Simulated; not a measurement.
**BP (F-43m): V_B-H3, q = 0**

How does the lattice of BP (F-43m) respond to V_B-H3 at charge 0, and which states lie at the filling edge? The model is a cell of 250 host atoms with 1 B taken out and 3 H put in.

Method: plane-wave PAW DFT, LDA; relaxation and single points of a defect supercell.

## Step 1: Set-up

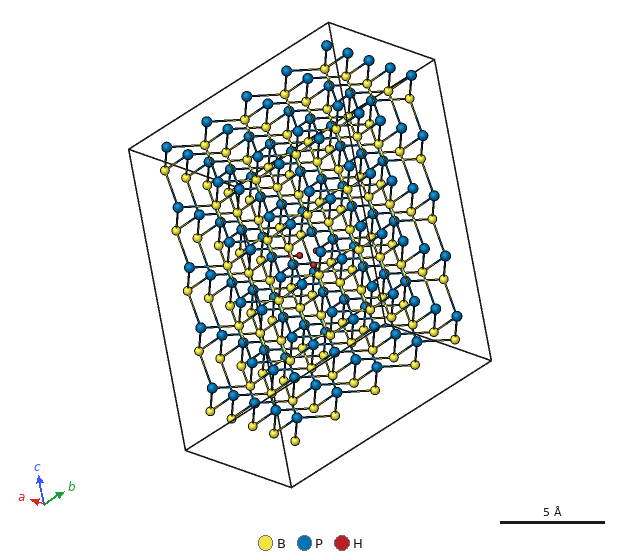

The cell as given, slightly off an axis (boron yellow, phosphorus blue, hydrogen red).

The cell holds 252 atoms: 124 B, 125 P and 3 H. Its edges and angles: a = 15.876 Å, b = 15.876 Å, c = 15.876 Å, α = 60.0°, β = 60.0°, γ = 60.0°. It derives from BP (space group F-43m). Nearest the centre at fractional (0.400, 0.600, 0.400): H251 at 0.52 Å, H250 at 0.52 Å, H252 at 0.52 Å, P126 at 1.94 Å, P135 at 1.94 Å, P86 at 1.94 Å, P134 at 1.94 Å, B127 at 3.18 Å.

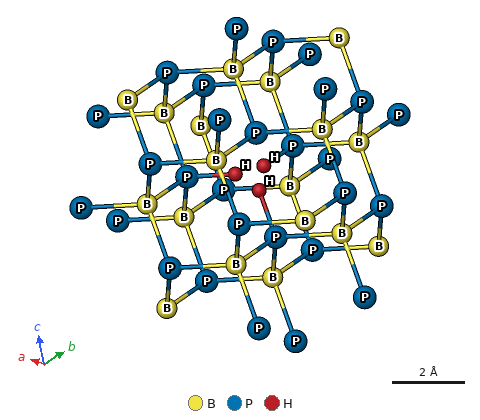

The atoms within 5 Å of the centre.

Screening for the image-charge correction: ε∞ = 9.30, ε0 = 9.45, computed on the host (DFPT, PBEsol, on the LDA cell), and a cell off the functional's own equilibrium shifts the ionic part.

The cell's shortest repeat is 15.9 Å.

## Step 2: Geometry, LDA

Random displacements of about 0.05 Å break the site symmetry at the start, so that the relaxation can reach a distorted minimum if there is one. Forces are taken at the zone centre alone.

File q0.relax_smeared/input.yaml:

```yaml
crystal:
  lattice:
    - [0.0, 2.24515752, 2.24515752]
    - [2.24515752, 0.0, 2.24515752]
    - [2.24515752, 2.24515752, 0.0]
  atoms:
    - { symbol: B, position: [0.0, 0.0, 0.0] }
    - { symbol: P, position: [0.25, 0.25, 0.25] }
  supercell: [5, 5, 5]
  defects:
    - { vacancy: 134 }
    - { interstitial: { symbol: H, position: [0.35959, 0.61347, 0.41347] } }
    - { interstitial: { symbol: H, position: [0.41347, 0.55959, 0.41347] } }
    - { interstitial: { symbol: H, position: [0.41347, 0.61347, 0.35959] } }
basis:
  ecutwfc: 420
  xc_grid: 2
hamiltonian:
  xc: lda
kpoints:
  mp_grid: { grid: [1, 1, 1] }
scf:
  occupations: { method: fermi_dirac, width: 0.01 }
  max_iter: 60
output:
  forces: true
  charged_corrections:
    epsilon: 9.3
    static_epsilon: 9.45
    defect_position: [0.4, 0.6, 0.4]
relax:
  f_tol: 0.01
  max_steps: 80
  random_displacement: { amplitude: 0.05, seed: 7 }
checkpoint:
  write: "../q0.relax_smeared.run"
  compress: false
  write_wavefunctions: true
  write_every: 100000
```

Launch:

```console
dft run input.yaml --threads 4 --pin off --max-ram 18841MiB --backend cpu --events-out ev --progress --plain --runs-dir out
```

Numbers of over 12 decimals in the logs are rounded to 6 here.

The log of the run:

```text
[... repeated set-up lines and file paths are left out, and long positions are rounded to six places ...]
Engine: dft, aarch64-unknown-linux-gnu
Pseudopotentials: kind: paw
Pseudopotential: B, paw, valence charge 3, recommended cutoff 420 eV (normal), B.paw
Pseudopotential: P, paw, valence charge 5, recommended cutoff 420 eV (normal), P.paw
Pseudopotential: H, paw, valence charge 1, recommended cutoff 420 eV (normal), H.paw
Functional definition: SPW92
  exchange = slater_x
  correlation = pw_c
Crystal: 252 atoms, lattice volume = 2829.310 Å³
Basis set: ecut = 420 eV, 55345 PW (Γ), exchange–correlation on 216×216×216 points (8 copies of the dense FFT grid, shifted against one another)
Bands: 752, of which v1, the nominal top of the filled ones, is band 500 counted from 1 (499 counted from 0)
Symmetry: 1 space group operations
k-points: 1
Non-local potential: B, projectors of the file, l = 0: 2, l = 1: 2, l = 2: 1
Non-local potential: P, projectors of the file, l = 0: 2, l = 1: 2, l = 2: 2
Non-local potential: H, projectors of the file, l = 0: 2, l = 1: 1
PAW form: soft (Blöchl's): semilocal exchange-correlation on the pseudo side does not see the compensation charge
PAW frozen core: B, regenerated for the run's functional, and the local potential with it (the file was generated under x = pbe(κ = 0.804, μ = 0.219515), c = pbe(β = 0.066725))
PAW frozen core: P, regenerated for the run's functional, and the local potential with it (the file was generated under x = pbe(κ = 0.804, μ = 0.219515), c = pbe(β = 0.066725))
PAW one-centre angular grid: B, 110 points (default); XC on 64 Gauss nodes
PAW one-centre angular grid: P, 110 points (default); XC on 64 Gauss nodes
PAW one-centre angular grid: H, 110 points (default); XC on 64 Gauss nodes
Initial density: superposition of atomic densities (neutral atoms: chi_scale 0, normalization atom), corrected by the library's trained network
Initial wavefunctions: pseudopotential atomic-orbital guess
Functional: x = slater, c = lda
SCF iter   1: F=—  HF=-109457.371909 eV  |F-HF|=—  |Δ(HF+E_count)|=         —  Δρ=5.37e-3  dr2=1.79e0  ethr=1.77e-3  ⟨swp⟩=7.0  Hψ=3828  notcnv=0  defer=208
preconditioner: auto → Resta (q_TF=auto, 2.294 Å⁻¹)  ε∞=5.1  [insulator: Δε(μ)=0.831 eV  Ē_g=10.891 eV  σ=0.010 eV  W_gap=1.00  n_scr=560 (ndim 8)  ℏωp=22.1 eV  f_vac=0.000  D(μ)=0.00/eV (n_scr^D=0)  ε∞_Penn≈5.1]
SCF iter   2: F=—  HF=-109457.012982 eV  |F-HF|=—  |Δ(HF+E_count)|=   3.59e-1  Δρ=2.70e-3  dr2=2.25e-1  ethr=1.79e-4  ⟨swp⟩=3.0  Hψ=876  notcnv=0  defer=246
SCF iter   3: F=—  HF=-109456.956781 eV  |F-HF|=—  |Δ(HF+E_count)|=   5.62e-2  Δρ=7.45e-4  dr2=1.08e-2  ethr=2.25e-5  ⟨swp⟩=3.0  Hψ=1013  notcnv=0  defer=246
SCF iter   4: F=—  HF=-109456.954326 eV  |F-HF|=—  |Δ(HF+E_count)|=   2.46e-3  Δρ=9.76e-5  dr2=3.39e-4  ethr=1.08e-6  ⟨swp⟩=2.0  Hψ=1007  notcnv=0  defer=246
SCF iter   5: F=—  HF=-109456.954392 eV  |F-HF|=—  |Δ(HF+E_count)|=   6.56e-5  Δρ=2.65e-5  dr2=2.38e-5  ethr=3.39e-8  ⟨swp⟩=2.0  Hψ=1252  notcnv=0  defer=246
SCF iter   6: F=-109456.954390 eV  HF=-109456.954391 eV  |F-HF|=7.00e-7  |Δ(HF+E_count)|=   8.11e-7  Δρ=6.06e-6  dr2=1.36e-6  ethr=2.50e-10  ⟨swp⟩=5.0  Hψ=1980  notcnv=0
SCF 1 converged in 6 iterations: F = -109456.954390 eV  dr2 = 1.36e-6
  greatest PAW one-centre occupation: 0.781 electrons in one spin orbital (limit 2), on the P atom at site 133 (counted from 0), in its partial waves of l = 0
relax step   1: F+E_penalty+E_count = -109456.95439040 eV  Δ(F+E_penalty+E_count) = +0.000e0 eV  max|allowed force component| = 5.102e0 eV/Å  Δτ_max = 0.0000 Å  (6 SCF iters, dr2 threshold 2.50e-6 eV, accepted)
[... the SCF cycles and remarks between the steps are left out from here to the last step ...]
relax step   2: F+E_penalty+E_count = -109464.72467788 eV  Δ(F+E_penalty+E_count) = -7.770e0 eV  max|allowed force component| = 2.153e0 eV/Å  Δτ_max = 0.1948 Å  (5 SCF iters, dr2 threshold 1.00e-4 eV, accepted)
relax step   3: F+E_penalty+E_count = -109466.93138809 eV  Δ(F+E_penalty+E_count) = -2.207e0 eV  max|allowed force component| = 6.633e-1 eV/Å  Δτ_max = 0.1961 Å  (5 SCF iters, dr2 threshold 1.00e-4 eV, accepted)
relax step   4: F+E_penalty+E_count = -109467.10415017 eV  Δ(F+E_penalty+E_count) = -1.728e-1 eV  max|allowed force component| = 2.518e-1 eV/Å  Δτ_max = 0.2000 Å  (5 SCF iters, dr2 threshold 4.17e-5 eV, accepted)
relax step   5: F+E_penalty+E_count = -109467.13302048 eV  Δ(F+E_penalty+E_count) = -2.887e-2 eV  max|allowed force component| = 3.849e-2 eV/Å  Δτ_max = 0.0750 Å  (5 SCF iters, dr2 threshold 6.01e-6 eV, accepted)
relax step   6: F+E_penalty+E_count = -109467.13353020 eV  Δ(F+E_penalty+E_count) = -5.097e-4 eV  max|allowed force component| = 2.840e-2 eV/Å  Δτ_max = 0.0112 Å  (5 SCF iters, accepted)
SCF iter   1: F=—  HF=-109467.133612 eV  |F-HF|=—  |Δ(HF+E_count)|=         —  Δρ=7.61e-5  dr2=1.18e-4  ethr=1.56e-7  ⟨swp⟩=5.0  Hψ=1728  notcnv=0  defer=246
SCF iter   2: F=—  HF=-109467.133571 eV  |F-HF|=—  |Δ(HF+E_count)|=   4.17e-5  Δρ=3.94e-5  dr2=2.76e-5  ethr=1.18e-8  ⟨swp⟩=2.0  Hψ=1240  notcnv=0  defer=246
SCF iter   3: F=—  HF=-109467.133696 eV  |F-HF|=—  |Δ(HF+E_count)|=   1.25e-4  Δρ=4.09e-6  dr2=4.15e-7  ethr=2.76e-9  ⟨swp⟩=2.0  Hψ=992  notcnv=0  defer=246
SCF iter   4: F=-109467.133695 eV  HF=-109467.133695 eV  |F-HF|=1.08e-8  |Δ(HF+E_count)|=   8.29e-8  Δρ=8.60e-7  dr2=2.70e-8  ethr=1.00e-11  ⟨swp⟩=5.0  Hψ=2135  notcnv=0
SCF 7 converged in 4 iterations: F = -109467.133695 eV  dr2 = 2.70e-8
relax step   7: F+E_penalty+E_count = -109467.13369545 eV  Δ(F+E_penalty+E_count) = -1.653e-4 eV  max|allowed force component| = 1.433e-3 eV/Å  Δτ_max = 0.0053 Å  (4 SCF iters, accepted)
NSCF: frozen V_eff on 1 k-points
the band table was solved once a step of the walk had ended and its energy, with any forces and stress, was formed, with the checks that follow a solve (3332 applications of the Hamiltonian). They found nothing against the state; [...]
SCF converged after 4 iterations
Free energy (F): -109467.133695 eV
Harris-Foulkes:  -109467.133695 eV  (|F-HF|=1.08e-8)
Internal energy: -109467.133695 eV  (E = F + TS)
E sigma→0 (E₀):  -109467.133695 eV
Fermi energy:    10.099781 eV
--- Per-component energies (eV) ---
  E_band       = 2904.079725
  E_kinetic    = 15494.897694
  E_local      = -8563.183824  (includes V_loc(G=0)·N_el)
  E_nonlocal   = 5877.143130
  E_hartree    = 2100.447299
  E_xc         = -11872.836922
  E_vxc        = -12664.628195  (∫ρ·V_xc dr)
  E_paw        = -76526.768315  (= ΣΔE_a)
  E_vpaw       = -1441.039191  (= ΣTr[D̂ρ^β])
  E_aug_tail   = -0.003625  (compensation charges beyond the density's cutoff)
  E_ewald      = -35997.181521
  E_core_change = 20.352388  (= ΣΔE_core)
  E_smearing   = -0.000000  (= −TS)
  E_closure    = 0.000000  (closes the sum)
  Σ components = -109467.133695   (vs F -109467.133695, Δ=0.00e0)
--- Forces (eV/Å), atoms counted from 1 ---
  atom   1  B     -0.00000505     0.00000189    -0.00000609
  atom   2  P      0.00003761     0.00000291    -0.00000194
  [... 83 atoms left out ...]
  atom  86  P     -0.00078135    -0.00143343    -0.00080406
  [... 39 atoms left out ...]
  atom 126  P     -0.00109405    -0.00037851    -0.00044202
  atom 127  B     -0.00016437    -0.00058451     0.00029841
  [... 6 atoms left out ...]
  atom 134  P     -0.00118674    -0.00084637     0.00018333
  atom 135  P      0.00009468     0.00007502     0.00105949
  atom 136  B     -0.00016096     0.00024504     0.00002758
  [... 37 atoms left out ...]
  atom 174  B     -0.00045308    -0.00082751    -0.00017183
  [... 75 atoms left out ...]
  atom 250  H     -0.00132800     0.00041214     0.00048666
  atom 251  H      0.00058856    -0.00130942     0.00076468
  atom 252  H      0.00142490     0.00118547    -0.00095481
  max |Σ_I F_I| component: 1.30e-5 eV/Å
--- Band table (eV) ---
  k-point 0: bands = ["-6.2057", "-5.4939", "-5.4939", "-5.4873", [... 744 left out ...] "15.9335", "15.9398", "15.9398", "15.9524"]
--- Relaxed structure (7 steps of the walk, 7 accepted, 0 SCFs on fresh bases) ---
  F+E_penalty+E_count = -109467.13369545 eV   max|allowed force component| = 1.433e-3 eV/Å
  atoms:
    - { symbol: B, position: [-8.889213000561093e-6, -1.5974696847372503e-5, 1.970465616251694e-5] }
    - { symbol: P, position: [0.049972, 0.050008, 0.050001] }
    [... 83 atoms left out ...]
    - { symbol: P, position: [0.235256, 0.655958, 0.456038] }
    [... 39 atoms left out ...]
    - { symbol: P, position: [0.455999, 0.435201, 0.456042] }
    - { symbol: B, position: [0.400188, 0.395773, 0.603801] }
    [... 6 atoms left out ...]
    - { symbol: P, position: [0.456004, 0.655960, 0.235260] }
    - { symbol: P, position: [0.451466, 0.651420, 0.451505] }
    - { symbol: B, position: [0.399952, 0.599908, 0.600870] }
    [... 37 atoms left out ...]
    - { symbol: B, position: [0.603761, 0.395781, 0.400224] }
    [... 75 atoms left out ...]
    - { symbol: H, position: [0.341067, 0.635720, 0.435798] }
    - { symbol: H, position: [0.435741, 0.541012, 0.435788] }
    - { symbol: H, position: [0.435696, 0.635641, 0.341076] }
```

It took 7.7 min on 4 threads of Arm Neoverse V2, shared host; peak memory 5.5 GiB; 30 min of CPU time.

The steps of the relaxation:

```
step  energy less that of the first step (eV)  largest force component (eV/Å)
   1                                   0.0000                          5.1020
   2                                  -7.7703                          2.1532
   3                                  -9.9770                          0.6633
   4                                 -10.1498                          0.2518
   5                                 -10.1786                          0.0385
   6                                 -10.1791                          0.0284
   7                                 -10.1793                          0.0014
```

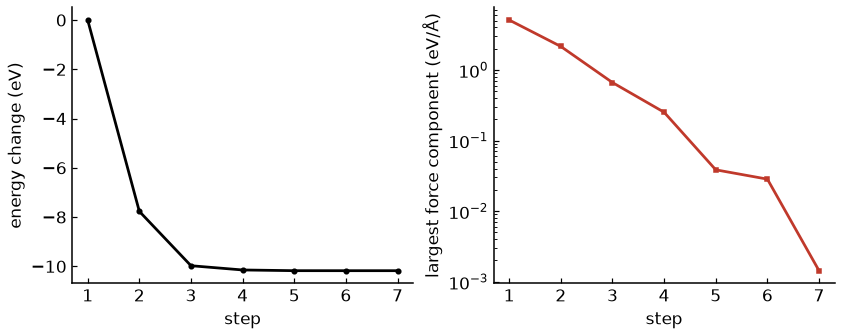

Energy and largest force along the relaxation.

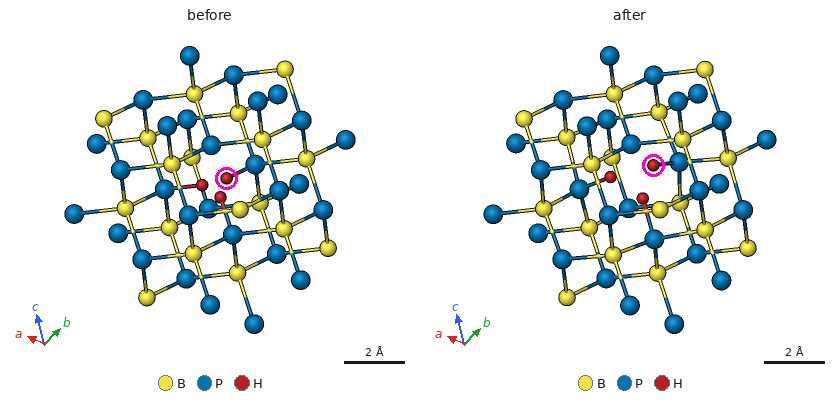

Before and after: the atoms that start within 5 Å of the centre. H250, which moves most, is ringed if it is among them.

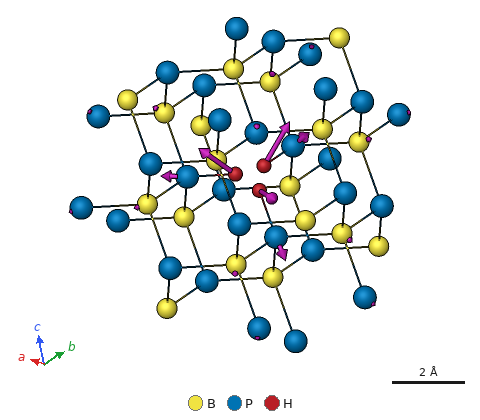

Displacements in the relaxation from the typed sites near the centre, exaggerated, the mean shift taken out; the longest in the cell stands for 0.50 Å.

The atoms that moved most (Å, from the sites as typed, ahead of the random displacement, the mean shift of all atoms taken out):

```
atom      dx      dy      dz  length
H250   0.499   0.040   0.040   0.502
H251   0.040   0.498   0.040   0.501
H252   0.039   0.039   0.497   0.500
P134  -0.100  -0.100   0.133   0.194
P126  -0.100   0.133  -0.100   0.194
 P86   0.133  -0.100  -0.100   0.194
B127  -0.007   0.042  -0.047   0.064
 B87   0.042  -0.007  -0.047   0.064
```

The largest force component ends at 0.0014 eV/Å, within the tolerance of 0.01 eV/Å. The energy fell by 10.18 eV, counted from the randomly displaced start.

The atoms nearest to the centre after the run:

```
atom  distance (Å)
H252         0.882
H250         0.883
H251         0.884
P135         2.001
P134         2.136
 P86         2.136
P126         2.136
B144         3.187
B184         3.188
B136         3.188
 B85         3.188
B133         3.188
B125         3.188
B142         3.238
 B95         3.238
B182         3.238
```

Neighbours of the added atoms: H250: P86 1.43, H252 1.50, H251 1.50 Å; H251: P126 1.43, H252 1.50, H250 1.50 Å; H252: P134 1.43, H251 1.50, H250 1.50 Å.

[end of part 1 of 2]

[Logs are printed without paths, hosts, clocks, repeated set-up lines and the standing remarks that a program may print on its own settings, such as how far it seeks lower states.]

[Hosts, paths, dates, database ids (printed as entryN), source tags and the programs' standing remarks are cut or masked in the printed files.]

[A defect's name tells the site on which it was built; relaxed atoms can leave that site.]

[For some hosts the program warned that the k-mesh of the response run may be too coarse for force constants and the static dielectric constant; such warnings are not shown here.]
